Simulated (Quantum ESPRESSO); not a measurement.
## MnSe: spin-resolved density of states

Where do the states of the two spins of MnSe lie?

Method: PBE; plane waves with GBRV 1.5 PBE potentials, no spin-orbit coupling, in Quantum ESPRESSO 7.5.

## (1) Starting point

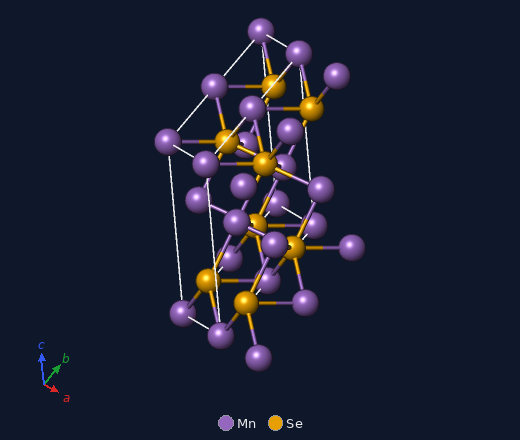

The starting structure, seen slightly off an axis (manganese purple, selenium orange). 2×1×1 cells are drawn. Bonds to atoms that aren't drawn are left out. Some periodic images of atoms are drawn too.

The cell comes from Materials Project 2023-11-01, a database of computed structures, and need not be the stable phase.

## (2) Ground-state run

This state came out lowest in a comparison of starts that is told elsewhere.

Input file pw.in:

```
&CONTROL
  calculation = 'scf'
  prefix = 'pwscf'
  outdir = './tmp'
  pseudo_dir = './pseudo'
  disk_io = 'low'
/
&SYSTEM
  ibrav = 0
  celldm(1) = 8
  nat = 8
  ntyp = 3
  ecutwfc = 40
  ecutrho = 280
  nbnd = 59
  occupations = 'smearing'
  smearing = 'gaussian'
  degauss = 0.00734986
  nspin = 2
  starting_magnetization(1) = 0.3
  starting_magnetization(2) = -0.3
  starting_magnetization(3) = 0
/
&ELECTRONS
  conv_thr = 1.6d-08
  electron_maxstep = 150
  mixing_beta = 0.3
/
ATOMIC_SPECIES
Mn1    54.9380 mn_pbe_v1.5.uspp.F.UPF
Mn2    54.9380 mn_pbe_v1.5.uspp.F.UPF
Se     78.9710 se_pbe_v1.uspp.F.UPF
CELL_PARAMETERS alat
   0.9116439918856    0.0000000000000    0.0000000000000
  -0.9116439918620    1.5790137123425    0.0000000000000
  -0.4558219959310    0.7895068561713    1.4107776367128
ATOMIC_POSITIONS crystal
Mn1     0.0000000000    0.0000000000    0.0000000000
Mn2     0.0000000000    0.5000000000    0.0000000000
Mn1     0.0000000000    0.7500000000    0.5000000000
Mn2     0.0000000000    0.2500000000    0.5000000000
Se      0.6666666700    0.0416666650    0.2500000000
Se      0.6666666700    0.5416666650    0.2500000000
Se      0.3333333300    0.9583333350    0.7500000000
Se      0.3333333300    0.4583333350    0.7500000000
K_POINTS automatic
6 3 6 0 0 0
```

Launch:

```
$ OMP_NUM_THREADS=1 mpirun -n 2 pw.x -nk 2 -in pw.in > pw.out
```

What it wrote:

```text
Program PWSCF v.7.5 starts

     Message from routine setup:
     using ibrav=0 with symmetry is DISCOURAGED, use correct ibrav instead

     K-points division:     npool     =       2
     Subspace diagonalization in iterative solution of the eigenvalue problem:

     bravais-lattice index     =            0
     lattice parameter (alat)  =       8.0000  a.u.
     unit-cell volume          =    1039.7758 (a.u.)^3
     number of atoms/cell      =            8
     number of atomic types    =            3
     number of electrons       =        84.00
     number of Kohn-Sham states=           59
     kinetic-energy cutoff     =      40.0000  Ry
     charge density cutoff     =     280.0000  Ry
     scf convergence threshold =      1.6E-08
     mixing beta               =       0.3000
     number of iterations used =            8  plain     mixing
     Exchange-correlation= SLA  PW   PBE  PBE
                           (   1   4   3   4   0   0   0)

     celldm(1)=   8.000000  celldm(2)=   0.000000  celldm(3)=   0.000000
     celldm(4)=   0.000000  celldm(5)=   0.000000  celldm(6)=   0.000000

     crystal axes: (cart. coord. in units of alat)
               a(1) = (   0.911644   0.000000   0.000000 )
               a(2) = (  -0.911644   1.579014   0.000000 )
               a(3) = (  -0.455822   0.789507   1.410778 )

     reciprocal axes: (cart. coord. in units 2 pi/alat)
               b(1) = (  1.096919  0.633307 -0.000000 )
               b(2) = (  0.000000  0.633307 -0.354414 )
               b(3) = (  0.000000 -0.000000  0.708829 )

     PseudoPot. # 1 for Mn read from file:
     mn_pbe_v1.5.uspp.F.UPF
     Pseudo is Ultrasoft + core correction, Zval = 15.0

     PseudoPot. # 2 for Mn read from file:
     mn_pbe_v1.5.uspp.F.UPF
     Pseudo is Ultrasoft + core correction, Zval = 15.0

     PseudoPot. # 3 for Se read from file:
     se_pbe_v1.uspp.F.UPF
     Pseudo is Ultrasoft + core correction, Zval =  6.0

     atomic species   valence    mass     pseudopotential
     Mn1              15.00    54.93800     Mn( 1.00)
     Mn2              15.00    54.93800     Mn( 1.00)
     Se                6.00    78.97100     Se( 1.00)

     Starting magnetic structure
     atomic species   magnetization
     Mn1             0.300
     Mn2            -0.300
     Se              0.000

      4 Sym. Ops. (no inversion) found ( 2 have fractional translation)

   Cartesian axes

     site n.     atom                  positions (alat units)
         1        Mn1    tau(   1) = (   0.0000000   0.0000000   0.0000000  )
         2        Mn2    tau(   2) = (  -0.4558220   0.7895069   0.0000000  )
         3        Mn1    tau(   3) = (  -0.9116440   1.5790137   0.7053888  )
         4        Mn2    tau(   4) = (  -0.4558220   0.7895069   0.7053888  )
         5        Se     tau(   5) = (   0.4558220   0.2631689   0.3526944  )
         6        Se     tau(   6) = (   0.0000000   1.0526758   0.3526944  )
         7        Se     tau(   7) = (  -0.9116440   2.1053516   1.0580832  )
         8        Se     tau(   8) = (  -0.4558220   1.3158448   1.0580832  )

     number of k points=    26  Gaussian smearing, width (Ry)=  0.0073
                       cart. coord. in units 2pi/alat
        k(    1) = (   0.0000000   0.0000000   0.0000000), wk =   0.0092593
        k(    2) = (   0.0000000   0.0000000   0.1181382), wk =   0.0185185
        k(    3) = (   0.0000000   0.0000000   0.2362763), wk =   0.0185185
        k(    4) = (   0.0000000   0.0000000  -0.3544145), wk =   0.0092593
        k(    5) = (   0.0000000   0.2111022  -0.1181382), wk =   0.0370370
        [... 21 further k-points ...]

     Dense  grid:    82291 G-vectors     FFT dimensions: (  40,  80,  72)

     Smooth grid:    35487 G-vectors     FFT dimensions: (  30,  60,  60)

     Check: negative core charge=   -0.000028
     Generating pointlists ...
     new r_m :   0.2614 (alat units)  2.0908 (a.u.) for type    1
     new r_m :   0.2614 (alat units)  2.0908 (a.u.) for type    2
     new r_m :   0.2614 (alat units)  2.0908 (a.u.) for type    3

     Initial potential from superposition of free atoms

     starting charge      81.9994, renormalised to      84.0000
     Starting wfcs are   68 randomized atomic wfcs

     Self-consistent Calculation

     iteration #  1     ecut=    40.00 Ry     beta= 0.30
     Davidson diagonalization with overlap
     ethr =  1.00E-02,  avg # of iterations =  3.6

     total energy              =   -1018.99363400 Ry
     estimated scf accuracy    <       2.10208498 Ry

     total magnetization       =    -0.00 Bohr mag/cell
     absolute magnetization    =    17.29 Bohr mag/cell

     iteration #  2     ecut=    40.00 Ry     beta= 0.30
     Davidson diagonalization with overlap
     ethr =  2.50E-03,  avg # of iterations =  2.4

     total energy              =   -1019.43817639 Ry
     estimated scf accuracy    <       0.11809358 Ry

     total magnetization       =     0.00 Bohr mag/cell
     absolute magnetization    =    16.93 Bohr mag/cell

     [... further iterations left out ...]

     iteration # 11     ecut=    40.00 Ry     beta= 0.30
     Davidson diagonalization with overlap
     ethr =  9.85E-10,  avg # of iterations =  1.9

     negative rho (up, down):  7.308E-04 7.308E-04

     total energy              =   -1019.47831871 Ry
     estimated scf accuracy    <       0.00000022 Ry

     total magnetization       =     0.00 Bohr mag/cell
     absolute magnetization    =    17.54 Bohr mag/cell

     iteration # 12     ecut=    40.00 Ry     beta= 0.30
     Davidson diagonalization with overlap
     ethr =  2.62E-10,  avg # of iterations =  3.7

     negative rho (up, down):  7.309E-04 7.308E-04

     Magnetic moment per site  (integrated on atomic sphere of radius R)
     atom   1 (R=0.261)  charge= 13.3819  magn=  4.0799
     atom   2 (R=0.261)  charge= 13.3819  magn= -4.0799
     atom   3 (R=0.261)  charge= 13.3819  magn=  4.0799
     atom   4 (R=0.261)  charge= 13.3819  magn= -4.0799
     atom   5 (R=0.261)  charge=  4.2686  magn=  0.0416
     atom   6 (R=0.261)  charge=  4.2686  magn= -0.0416
     atom   7 (R=0.261)  charge=  4.2655  magn=  0.0000
     atom   8 (R=0.261)  charge=  4.2655  magn=  0.0000

     End of self-consistent calculation

     [... lines left out ...]
     the Fermi energy is    10.0873 ev

!    total energy              =   -1019.47831885 Ry
     estimated scf accuracy    <          7.0E-09 Ry
     smearing contrib. (-TS)   =      -0.00064691 Ry
     internal energy E=F+TS    =   -1019.47767194 Ry

     The total energy is F=E-TS. E is the sum of the following terms:
     one-electron contribution =    -564.67881173 Ry
     hartree contribution      =     313.35659006 Ry
     xc contribution           =    -225.95609657 Ry
     ewald contribution        =    -542.19935369 Ry

     total magnetization       =     0.00 Bohr mag/cell
     absolute magnetization    =    17.54 Bohr mag/cell

     convergence has been achieved in  12 iterations

=------------------------------------------------------------------------------=
   JOB DONE.
=------------------------------------------------------------------------------=
```

Wall time 3.5 min (2 MPI ranks of Arm Neoverse V1, shared host); peak memory 0.68 GiB; 7.1 min of CPU time.

Spin moment in the atom's sphere by atom:

| atom | spin moment in the atom's sphere (μB) |
| --- | --- |
| Mn1 | 4.08 |
| Mn2 | -4.08 |
| Mn3 | 4.08 |
| Mn4 | -4.08 |
| Se5 | 0.04 |
| Se6 | -0.04 |
| Se7 | 0.00 |
| Se8 | 0.00 |

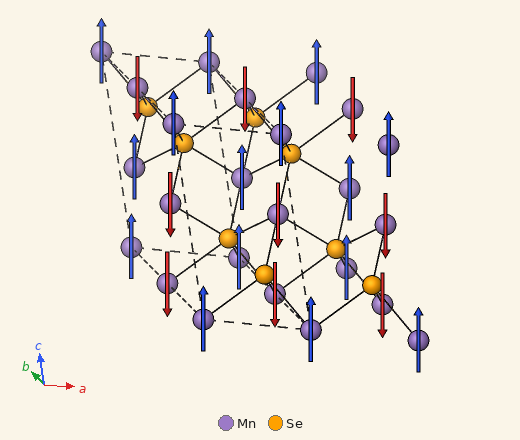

Spin moment in the atom's sphere as arrows, the longest 4.08 μB. Up and down stand for the sign. Arrows give size and sign along the axis of quantisation, drawn up and down the page. The two directions have two colours. Bonds to atoms that aren't drawn are left out. 2×1×1 cells are drawn. Some periodic images of atoms are drawn too.

This step gave:

- smearing term TS: 0.008802 eV
- magnetization: 0 μB
- absolute magnetization: 17.54 μB
- final state: antiferromagnetic

(Continued in part 2 of 2.)

[Logs and program files are shortened in this print: banners, set-up blocks, solver, clock and traceback lines can be left out without a mark of their own.]

[Logs are printed without paths, hosts, clocks, repeated set-up lines and the standing remarks that a program may print on its own settings, such as how far it seeks lower states.]

[Hosts, paths, dates, database ids (printed as entryN), source tags and the programs' standing remarks are cut or masked in the printed files.]

[Where a cell is said to come from a database of computed structures, the database is the Materials Project.]
